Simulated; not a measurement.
## YAlAu: geometry relaxation (part 1 of 2)

- system: YAlAu (Pnma, 12 atoms in the cell)
- method: DFT PBEsol, scalar-relativistic, plane waves, PAW, no spin polarisation

The structure derives from a Materials Project entry. It belongs to a series of runs on one base structure; here: Eu -> Y on all its sites, cell and atoms relaxed. Figures and captions count atoms from 1; the log counts them from 0 in places.

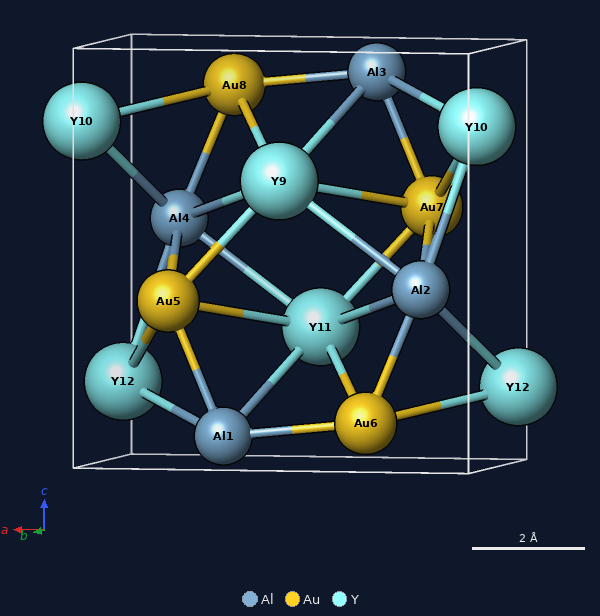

Fig. 1: The structure as given in the input (ball-and-stick view of the cell of the calculation, seen at an oblique angle; atoms are numbered from 1 in the order of the input). An atom can appear more than once, as a periodic image.

## Results in brief

- outcome: converged
- space group (tolerance 0.01 Å): Pnma (62)
- electrons treated: 132
- free energy: −69317.0594 eV
- Fermi energy: 13.051 eV
- gap on the k-point mesh: none (metallic)
- pressure: 0.00 GPa
- final volume: 243.30 Å³
- largest force (length of the vector) at the end: 0.004 eV/Å
- final cell: a = 7.125 Å, b = 4.446 Å, c = 7.680 Å, α = 90.00°, β = 90.00°, γ = 90.00°
- hardware: 8 threads of Arm Neoverse V2, 24 GiB of memory available, shared host
- wall time: 48 s (CPU time 6 min)
- peak memory: 1.5 GiB

## Notes

Spin–orbit coupling is left out, which matters for Au.

## The input
```yaml
crystal:
  lattice:
    - [7.310057118, 0.0, 0.0]
    - [0.0, 4.5091102501, 0.0]
    - [0.0, 0.0, 7.5670714633]
  atoms:
    - { symbol: Al, position: [0.657586264, 0.75, 0.0723800235] }
    - { symbol: Al, position: [0.157586264, 0.75, 0.4276199765] }
    - { symbol: Al, position: [0.342413736, 0.25, 0.9276199765] }
    - { symbol: Al, position: [0.842413736, 0.25, 0.5723800235] }
    - { symbol: Au, position: [0.7969402666, 0.75, 0.3924587466] }
    - { symbol: Au, position: [0.2969402666, 0.75, 0.1075412534] }
    - { symbol: Au, position: [0.2030597334, 0.25, 0.6075412534] }
    - { symbol: Au, position: [0.7030597334, 0.25, 0.8924587466] }
    - { symbol: "Y", position: [0.5158431034, 0.75, 0.6818065963] }
    - { symbol: "Y", position: [0.0158431034, 0.75, 0.8181934037] }
    - { symbol: "Y", position: [0.4841568966, 0.25, 0.3181934037] }
    - { symbol: "Y", position: [0.9841568966, 0.25, 0.1818065963] }
basis:
  ecutwfc: 420
kpoints:
  mp_grid: { grid: [4, 8, 4] }
hamiltonian:
  xc: pbesol
scf:
  occupations: { method: gaussian, width: 0.05 }
output:
  forces: true
  stress: true
  eigenvalues: true
relax:
  adjacent_minimum: "off"
  f_tol: 0.01
  max_steps: 50
  cell: { stress_tol: 0.1 }
```

Launched with:
```bash
dft run input.yaml --threads 8 --pin off --max-ram 14336MiB --backend cpu --events-out ev --progress --plain --runs-dir out
```

## What the program printed
```
Engine: dft, aarch64-unknown-linux-gnu
Pseudopotentials: kind: paw
Pseudopotential: Al, paw, valence charge 3, recommended cutoff 420 eV (normal), Al.paw
Pseudopotential: Au, paw, valence charge 19, recommended cutoff 420 eV (normal), Au.paw
Pseudopotential: Y, paw, valence charge 11, recommended cutoff 420 eV (normal), Y.paw
Functional definition: PBEsol
  exchange = pbesol_x
  correlation = pbesol_c
Crystal: 12 atoms, lattice volume = 249.425 Å³
Basis set: ecut = 420 eV, 4907 PW (Γ), exchange–correlation on 100×64×108 points (8 copies of the dense FFT grid, shifted against one another)
Bands: 80, of which v1, the nominal top of the filled ones, is band 66 counted from 1 (65 counted from 0)
Symmetry: 8 space group operations
Space group: Pnma (ITA 62), of the structure as read, at distance tolerance 6.3e-5 Å
k-points: 45 of 128
Non-local potential: Al, projectors of the file, l = 0: 2, l = 1: 2, l = 2: 1
Non-local potential: Au, projectors of the file, l = 0: 3, l = 1: 2, l = 2: 2, l = 3: 1
Non-local potential: Y, projectors of the file, l = 0: 3, l = 1: 2, l = 2: 2, l = 3: 1
PAW form: soft (Blöchl's): semilocal exchange-correlation on the pseudo side does not see the compensation charge
PAW frozen core: Al, regenerated for the run's functional, and the local potential with it (the file was generated under x = pbe(κ = 0.804, μ = 0.2195149727645171), c = pbe(β = 0.06672455060314922))
PAW frozen core: Au, regenerated for the run's functional, and the local potential with it (the file was generated under x = pbe(κ = 0.804, μ = 0.2195149727645171), c = pbe(β = 0.06672455060314922))
PAW frozen core: Y, regenerated for the run's functional, and the local potential with it (the file was generated under x = pbe(κ = 0.804, μ = 0.2195149727645171), c = pbe(β = 0.06672455060314922))
PAW one-centre angular grid: Al, 110 points (default); XC on 64 Gauss nodes
PAW one-centre angular grid: Au, 590 points (default); XC on 64 Gauss nodes
PAW one-centre angular grid: Y, 590 points (default); XC on 64 Gauss nodes
Initial density: superposition of atomic densities (neutral atoms: chi_scale 0, normalization atom), corrected by the library's trained network
Initial wavefunctions: pseudopotential atomic-orbital guess
Functional: x = pbesol(κ = 0.804, μ = 0.12345679012345678), c = pbesol(β = 0.046)
SCF iter   1: F=—  HF=-69316.753528 eV  |F-HF|=—  |Δ(HF+E_count)|=         —  Δρ=2.97e-3  dr2=2.23e-2  ethr=1.77e-3  ⟨swp⟩=6.4  Hψ=13385  notcnv=0  defer=18
preconditioner: auto → Kerker (q_TF=auto, 2.454 Å⁻¹)  [metal: Δε(μ)=0.038 eV  Ē_g=6.348 eV  σ=0.050 eV  W_gap=0.40  n_scr=66 (ndim 8)  ℏωp=19.4 eV  f_vac=0.000  D(μ)=8.40/eV (n_scr^D=66)]
SCF iter   2: F=—  HF=-69316.755112 eV  |F-HF|=—  |Δ(HF+E_count)|=   1.58e-3  Δρ=1.83e-3  dr2=8.69e-3  ethr=1.69e-5  ⟨swp⟩=1.8  Hψ=5170  notcnv=0  defer=74
SCF iter   3: F=—  HF=-69316.753299 eV  |F-HF|=—  |Δ(HF+E_count)|=   1.81e-3  Δρ=2.95e-4  dr2=3.86e-4  ethr=6.58e-6  ⟨swp⟩=2.0  Hψ=4778  notcnv=0  defer=74
SCF iter   4: F=—  HF=-69316.753190 eV  |F-HF|=—  |Δ(HF+E_count)|=   1.09e-4  Δρ=1.08e-4  dr2=3.08e-5  ethr=2.93e-7  ⟨swp⟩=2.0  Hψ=4778  notcnv=0  defer=74
SCF iter   5: F=—  HF=-69316.753224 eV  |F-HF|=—  |Δ(HF+E_count)|=   3.44e-5  Δρ=3.25e-5  dr2=3.47e-6  ethr=2.33e-8  ⟨swp⟩=2.0  Hψ=4785  notcnv=0  defer=74
SCF iter   6: F=—  HF=-69316.753224 eV  |F-HF|=—  |Δ(HF+E_count)|=   6.22e-7  Δρ=1.04e-5  dr2=2.94e-7  ethr=2.63e-9  ⟨swp⟩=2.0  Hψ=4789  notcnv=0  defer=74
SCF iter   7: F=-69316.753224 eV  HF=-69316.753224 eV  |F-HF|=8.73e-9  |Δ(HF+E_count)|=   3.23e-8  Δρ=2.02e-6  dr2=1.78e-8  ethr=7.58e-11  ⟨swp⟩=9.5  Hψ=13874  notcnv=0
SCF 1 converged in 7 iterations: F = -69316.753224 eV  dr2 = 1.78e-8
  greatest PAW one-centre occupation: 1.001 electrons in one spin orbital (limit 2), on the Au atom at site 7 (counted from 0), in its partial waves of l = 0
relax step   1: F+E_penalty+E_count = -69316.75322379 eV  Δ(F+E_penalty+E_count) = +0.000e0 eV  max|allowed force component| = 2.846e-1 eV/Å  Δτ_max = 0.0000 Å  P = -2.574 GPa  Ω = 249.425 Å³  (7 SCF iters, dr2 threshold 1.00e-7 eV, accepted)
Crystal: 12 atoms, lattice volume = 235.469 Å³
Basis set: ecut = 420 eV, 4609 PW (Γ), exchange–correlation on 100×64×108 points (8 copies of the dense FFT grid, shifted against one another)
Initial density: handed on by an earlier stage of this run
Initial wavefunctions: those handed on with the density
iter 1 solved again at ethr=1.47e-3 eV; its pass at ethr=3.10e-3 eV (dr2=1.93e0 eV) is discarded
SCF iter   1: F=—  HF=-69317.487660 eV  |F-HF|=—  |Δ(HF+E_count)|=         —  Δρ=2.35e-2  dr2=1.94e0  ethr=1.47e-3  ⟨swp⟩=1.8  Hψ=18367  notcnv=0
preconditioner: auto → Kerker (q_TF=auto, 2.477 Å⁻¹)  [metal: Δε(μ)=0.010 eV  Ē_g=11.194 eV  σ=0.050 eV  W_gap=0.11  n_scr=68 (ndim 8)  ℏωp=23.2 eV  f_vac=0.000  D(μ)=8.11/eV (n_scr^D=68)]
SCF iter   2: F=—  HF=-69317.047048 eV  |F-HF|=—  |Δ(HF+E_count)|=   4.41e-1  Δρ=1.13e-2  dr2=4.03e-1  ethr=1.47e-3  ⟨swp⟩=2.0  Hψ=5248  notcnv=0
SCF iter   3: F=—  HF=-69316.930840 eV  |F-HF|=—  |Δ(HF+E_count)|=   1.16e-1  Δρ=2.69e-3  dr2=2.52e-2  ethr=3.05e-4  ⟨swp⟩=2.0  Hψ=5764  notcnv=0  defer=353
SCF iter   4: F=—  HF=-69316.925029 eV  |F-HF|=—  |Δ(HF+E_count)|=   5.81e-3  Δρ=6.69e-4  dr2=1.39e-3  ethr=1.91e-5  ⟨swp⟩=2.0  Hψ=4778  notcnv=0  defer=353
SCF iter   5: F=—  HF=-69316.924688 eV  |F-HF|=—  |Δ(HF+E_count)|=   3.41e-4  Δρ=1.47e-4  dr2=8.67e-5  ethr=1.05e-6  ⟨swp⟩=2.0  Hψ=4670  notcnv=0  defer=353
SCF iter   6: F=—  HF=-69316.924717 eV  |F-HF|=—  |Δ(HF+E_count)|=   2.94e-5  Δρ=4.33e-5  dr2=5.51e-6  ethr=6.57e-8  ⟨swp⟩=2.0  Hψ=5252  notcnv=0  defer=353
SCF iter   7: F=-69316.924716 eV  HF=-69316.924716 eV  |F-HF|=7.87e-8  |Δ(HF+E_count)|=   1.12e-6  Δρ=8.51e-6  dr2=2.28e-7  ethr=9.09e-10  ⟨swp⟩=10.4  Hψ=16356  notcnv=0
SCF 2 converged in 7 iterations: F = -69316.924716 eV  dr2 = 2.28e-7
relax step   2: F+E_penalty+E_count = -69316.92471567 eV  Δ(F+E_penalty+E_count) = -1.715e-1 eV  max|allowed force component| = 2.191e-1 eV/Å  Δτ_max = 0.1341 Å  P = +3.603 GPa  Ω = 235.469 Å³  energy of the carried Pulay correction = +2.651e-3 eV  (7 SCF iters, dr2 threshold 1.20e-6 eV, accepted)
Crystal: 12 atoms, lattice volume = 243.312 Å³
Basis set: ecut = 420 eV, 4705 PW (Γ), exchange–correlation on 100×64×108 points (8 copies of the dense FFT grid, shifted against one another)
iter 1 solved again at ethr=1.72e-4 eV; its pass at ethr=3.10e-3 eV (dr2=2.27e-1 eV) is discarded
SCF iter   1: F=—  HF=-69317.113404 eV  |F-HF|=—  |Δ(HF+E_count)|=         —  Δρ=7.02e-3  dr2=2.33e-1  ethr=1.72e-4  ⟨swp⟩=2.5  Hψ=15512  notcnv=0
preconditioner: auto → Kerker (q_TF=auto, 2.464 Å⁻¹)  [metal: Δε(μ)=0.024 eV  Ē_g=11.288 eV  σ=0.050 eV  W_gap=0.26  n_scr=68 (ndim 8)  ℏωp=22.8 eV  f_vac=0.000  D(μ)=8.40/eV (n_scr^D=68)]
SCF iter   2: F=—  HF=-69317.061870 eV  |F-HF|=—  |Δ(HF+E_count)|=   5.15e-2  Δρ=2.82e-3  dr2=3.33e-2  ethr=1.72e-4  ⟨swp⟩=2.0  Hψ=5414  notcnv=0
SCF iter   3: F=—  HF=-69317.053261 eV  |F-HF|=—  |Δ(HF+E_count)|=   8.61e-3  Δρ=1.06e-3  dr2=3.84e-3  ethr=2.52e-5  ⟨swp⟩=2.0  Hψ=4964  notcnv=0
SCF iter   4: F=—  HF=-69317.052232 eV  |F-HF|=—  |Δ(HF+E_count)|=   1.03e-3  Δρ=1.60e-4  dr2=8.32e-5  ethr=2.91e-6  ⟨swp⟩=2.6  Hψ=5250  notcnv=0
SCF iter   5: F=—  HF=-69317.052300 eV  |F-HF|=—  |Δ(HF+E_count)|=   6.85e-5  Δρ=3.18e-5  dr2=4.39e-6  ethr=6.30e-8  ⟨swp⟩=2.2  Hψ=5503  notcnv=0
SCF iter   6: F=-69317.052299 eV  HF=-69317.052299 eV  |F-HF|=1.59e-7  |Δ(HF+E_count)|=   6.51e-7  Δρ=1.05e-5  dr2=2.61e-7  ethr=9.09e-10  ⟨swp⟩=8.2  Hψ=15622  notcnv=0
SCF 3 converged in 6 iterations: F = -69317.052299 eV  dr2 = 2.61e-7
relax step   3: F+E_penalty+E_count = -69317.05229922 eV  Δ(F+E_penalty+E_count) = -1.276e-1 eV  max|allowed force component| = 7.848e-2 eV/Å  Δτ_max = 0.0217 Å  P = -0.072 GPa  Ω = 243.312 Å³  energy of the carried Pulay correction = +1.143e-3 eV  (6 SCF iters, dr2 threshold 1.20e-6 eV, accepted)
Crystal: 12 atoms, lattice volume = 243.310 Å³
Basis set: ecut = 420 eV, 4697 PW (Γ), exchange–correlation on 100×64×108 points (8 copies of the dense FFT grid, shifted against one another)
iter 1 solved again at ethr=7.33e-6 eV; its pass at ethr=3.10e-3 eV (dr2=9.67e-3 eV) is discarded
SCF iter   1: F=—  HF=-69317.061151 eV  |F-HF|=—  |Δ(HF+E_count)|=         —  Δρ=2.08e-3  dr2=1.02e-2  ethr=7.33e-6  ⟨swp⟩=2.2  Hψ=13005  notcnv=0
preconditioner: auto → Kerker (q_TF=auto, 2.464 Å⁻¹)  [metal: Δε(μ)=0.033 eV  Ē_g=11.213 eV  σ=0.050 eV  W_gap=0.36  n_scr=68 (ndim 8)  ℏωp=22.8 eV  f_vac=0.000  D(μ)=8.38/eV (n_scr^D=68)]
SCF iter   2: F=—  HF=-69317.058583 eV  |F-HF|=—  |Δ(HF+E_count)|=   2.57e-3  Δρ=1.15e-3  dr2=3.07e-3  ethr=7.33e-6  ⟨swp⟩=1.6  Hψ=4247  notcnv=0
SCF iter   3: F=—  HF=-69317.057586 eV  |F-HF|=—  |Δ(HF+E_count)|=   9.97e-4  Δρ=1.16e-4  dr2=3.49e-5  ethr=2.33e-6  ⟨swp⟩=2.2  Hψ=5390  notcnv=0
SCF iter   4: F=—  HF=-69317.057692 eV  |F-HF|=—  |Δ(HF+E_count)|=   1.07e-4  Δρ=4.01e-5  dr2=4.74e-6  ethr=2.65e-8  ⟨swp⟩=2.0  Hψ=6396  notcnv=0
SCF iter   5: F=-69317.057691 eV  HF=-69317.057691 eV  |F-HF|=1.87e-7  |Δ(HF+E_count)|=   1.31e-6  Δρ=9.44e-6  dr2=3.19e-7  ethr=2.92e-10  ⟨swp⟩=5.1  Hψ=16462  notcnv=0
SCF 4 converged in 5 iterations: F = -69317.057691 eV  dr2 = 3.19e-7
relax step   4: F+E_penalty+E_count = -69317.05769084 eV  Δ(F+E_penalty+E_count) = -5.392e-3 eV  max|allowed force component| = 3.357e-2 eV/Å  Δτ_max = 0.0144 Å  P = -0.050 GPa  Ω = 243.310 Å³  energy of the carried Pulay correction = +1.143e-3 eV  (5 SCF iters, dr2 threshold 3.85e-7 eV, accepted)
Crystal: 12 atoms, lattice volume = 243.281 Å³
Basis set: ecut = 420 eV, 4693 PW (Γ), exchange–correlation on 100×64×108 points (8 copies of the dense FFT grid, shifted against one another)
iter 1 solved again at ethr=1.34e-5 eV; its pass at ethr=3.10e-3 eV (dr2=1.77e-2 eV) is discarded
SCF iter   1: F=—  HF=-69317.066816 eV  |F-HF|=—  |Δ(HF+E_count)|=         —  Δρ=2.72e-3  dr2=1.89e-2  ethr=1.34e-5  ⟨swp⟩=2.4  Hψ=14511  notcnv=0
preconditioner: auto → Kerker (q_TF=auto, 2.464 Å⁻¹)  [metal: Δε(μ)=0.017 eV  Ē_g=11.212 eV  σ=0.050 eV  W_gap=0.19  n_scr=68 (ndim 8)  ℏωp=22.8 eV  f_vac=0.000  D(μ)=7.93/eV (n_scr^D=66)]
SCF iter   2: F=—  HF=-69317.062081 eV  |F-HF|=—  |Δ(HF+E_count)|=   4.73e-3  Δρ=1.48e-3  dr2=5.54e-3  ethr=1.34e-5  ⟨swp⟩=2.4  Hψ=4960  notcnv=0
SCF iter   3: F=—  HF=-69317.060172 eV  |F-HF|=—  |Δ(HF+E_count)|=   1.91e-3  Δρ=1.48e-4  dr2=8.62e-5  ethr=4.19e-6  ⟨swp⟩=2.0  Hψ=5124  notcnv=0
SCF iter   4: F=—  HF=-69317.060275 eV  |F-HF|=—  |Δ(HF+E_count)|=   1.02e-4  Δρ=4.10e-5  dr2=6.98e-6  ethr=6.53e-8  ⟨swp⟩=2.2  Hψ=5629  notcnv=0
SCF iter   5: F=—  HF=-69317.060273 eV  |F-HF|=—  |Δ(HF+E_count)|=   1.09e-6  Δρ=2.05e-5  dr2=1.48e-6  ethr=5.29e-9  ⟨swp⟩=2.0  Hψ=5846  notcnv=0
SCF iter   6: F=-69317.060273 eV  HF=-69317.060273 eV  |F-HF|=1.61e-8  |Δ(HF+E_count)|=   3.50e-7  Δρ=3.41e-6  dr2=4.30e-8  ethr=6.85e-11  ⟨swp⟩=4.6  Hψ=16224  notcnv=0
SCF 5 converged in 6 iterations: F = -69317.060273 eV  dr2 = 4.30e-8
relax step   5: F+E_penalty+E_count = -69317.06027311 eV  Δ(F+E_penalty+E_count) = -2.582e-3 eV  max|allowed force component| = 1.009e-2 eV/Å  Δτ_max = 0.0194 Å  P = +0.004 GPa  Ω = 243.281 Å³  energy of the carried Pulay correction = +1.149e-3 eV  (6 SCF iters, dr2 threshold 9.04e-8 eV, accepted)
Crystal: 12 atoms, lattice volume = 243.296 Å³
iter 1 solved again at ethr=2.96e-7 eV; its pass at ethr=3.10e-3 eV (dr2=3.91e-4 eV) is discarded
SCF iter   1: F=—  HF=-69317.060376 eV  |F-HF|=—  |Δ(HF+E_count)|=         —  Δρ=3.73e-4  dr2=3.89e-4  ethr=2.96e-7  ⟨swp⟩=3.0  Hψ=14099  notcnv=0
preconditioner: auto → Kerker (q_TF=auto, 2.464 Å⁻¹)  [metal: Δε(μ)=0.016 eV  Ē_g=11.212 eV  σ=0.050 eV  W_gap=0.17  n_scr=68 (ndim 8)  ℏωp=22.8 eV  f_vac=0.000  D(μ)=8.13/eV (n_scr^D=68)]
SCF iter   2: F=—  HF=-69317.060307 eV  |F-HF|=—  |Δ(HF+E_count)|=   6.97e-5  Δρ=2.02e-4  dr2=1.12e-4  ethr=2.95e-7  ⟨swp⟩=2.3  Hψ=5094  notcnv=0
SCF iter   3: F=—  HF=-69317.060267 eV  |F-HF|=—  |Δ(HF+E_count)|=   3.96e-5  Δρ=2.22e-5  dr2=1.42e-6  ethr=8.47e-8  ⟨swp⟩=2.0  Hψ=5131  notcnv=0
SCF iter   4: F=—  HF=-69317.060382 eV  |F-HF|=—  |Δ(HF+E_count)|=   1.15e-4  Δρ=8.50e-6  dr2=2.36e-7  ethr=1.08e-9  ⟨swp⟩=2.0  Hψ=6149  notcnv=0
SCF iter   5: F=—  HF=-69317.060382 eV  |F-HF|=—  |Δ(HF+E_count)|=   5.05e-8  Δρ=2.67e-6  dr2=2.20e-8  ethr=1.78e-10  ⟨swp⟩=2.0  Hψ=6025  notcnv=0
SCF iter   6: F=-69317.060382 eV  HF=-69317.060382 eV  |F-HF|=4.07e-10  |Δ(HF+E_count)|=   3.48e-9  Δρ=4.91e-7  dr2=9.23e-10  ethr=4.82e-12  ⟨swp⟩=5.4  Hψ=12342  notcnv=0
SCF 6 converged in 6 iterations: F = -69317.060382 eV  dr2 = 9.23e-10
relax step   6: F+E_penalty+E_count = -69317.06038205 eV  Δ(F+E_penalty+E_count) = -1.089e-4 eV  max|allowed force component| = 3.775e-3 eV/Å  Δτ_max = 0.0027 Å  P = -0.002 GPa  Ω = 243.296 Å³  energy of the carried Pulay correction = +1.146e-3 eV  (6 SCF iters, dr2 threshold 6.36e-9 eV, accepted)
Basis set: ecut = 420 eV, 4693 PW (Γ), exchange–correlation on 96×60×108 points (8 copies of the dense FFT grid, shifted against one another)
Initial wavefunctions: pseudopotential atomic-orbital guess (no wavefunctions were taken with the density)
iter 1 solved again at ethr=3.00e-7 eV; its pass at ethr=3.10e-3 eV (dr2=3.96e-4 eV) is discarded
SCF iter   1: F=—  HF=-69317.058950 eV  |F-HF|=—  |Δ(HF+E_count)|=         —  Δρ=8.22e-5  dr2=9.74e-7  ethr=3.00e-7  ⟨swp⟩=3.0  Hψ=21934  notcnv=0
preconditioner: auto → Kerker (q_TF=auto, 2.464 Å⁻¹)  [metal: Δε(μ)=0.016 eV  Ē_g=11.211 eV  σ=0.050 eV  W_gap=0.17  n_scr=68 (ndim 8)  ℏωp=22.8 eV  f_vac=0.000  D(μ)=8.15/eV (n_scr^D=68)]
SCF iter   2: F=—  HF=-69317.059398 eV  |F-HF|=—  |Δ(HF+E_count)|=   4.48e-4  Δρ=4.19e-5  dr2=2.45e-7  ethr=7.38e-10  ⟨swp⟩=2.0  Hψ=5688  notcnv=0
SCF iter   3: F=—  HF=-69317.059398 eV  |F-HF|=—  |Δ(HF+E_count)|=   2.24e-7  Δρ=2.46e-6  dr2=2.29e-9  ethr=1.85e-10  ⟨swp⟩=2.0  Hψ=6143  notcnv=0
SCF iter   4: F=-69317.059398 eV  HF=-69317.059398 eV  |F-HF|=7.28e-11  |Δ(HF+E_count)|=   2.08e-9  Δρ=4.29e-7  dr2=2.09e-10  ethr=1.00e-12  ⟨swp⟩=6.7  Hψ=12950  notcnv=0
SCF 7 converged in 4 iterations: F = -69317.059398 eV  dr2 = 2.09e-10
relax step   7: F+E_penalty+E_count = -69317.05939831 eV  Δ(F+E_penalty+E_count) = +9.837e-4 eV  max|allowed force component| = 3.791e-3 eV/Å  Δτ_max = 0.0000 Å  P = -0.004 GPa  Ω = 243.296 Å³  stress off target by 6.91e-3 GPa  SCF on the basis re-selected at this cell (its energy is not comparable with the rows above)  (4 SCF iters)
```

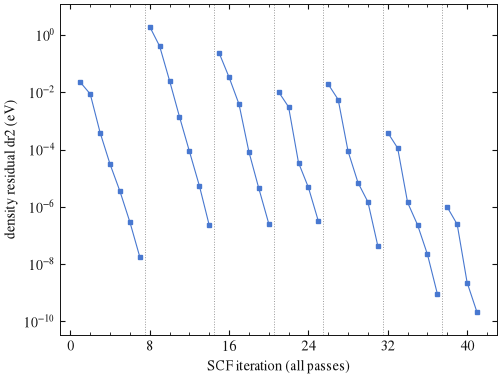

Fig. 2: Convergence of the self-consistent field: density residual dr2 against the SCF iteration. The dotted lines part the SCF passes of the relaxation: geometry steps, rejected trials and re-solves on a re-selected basis. The 7 passes take 4 to 7 iterations each, 41 in all.

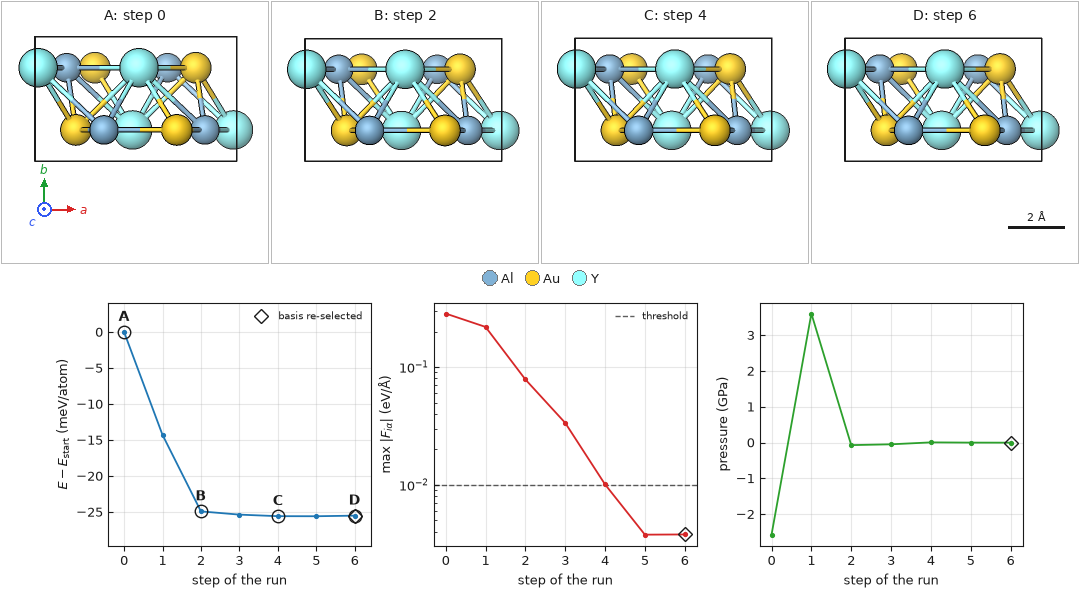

Fig. 3: Frames of the relaxation (ball-and-stick view of the cell of the calculation, along the c axis) above the curves, on which the letters mark them (the first geometry is step 0 here and step 1 in the log).
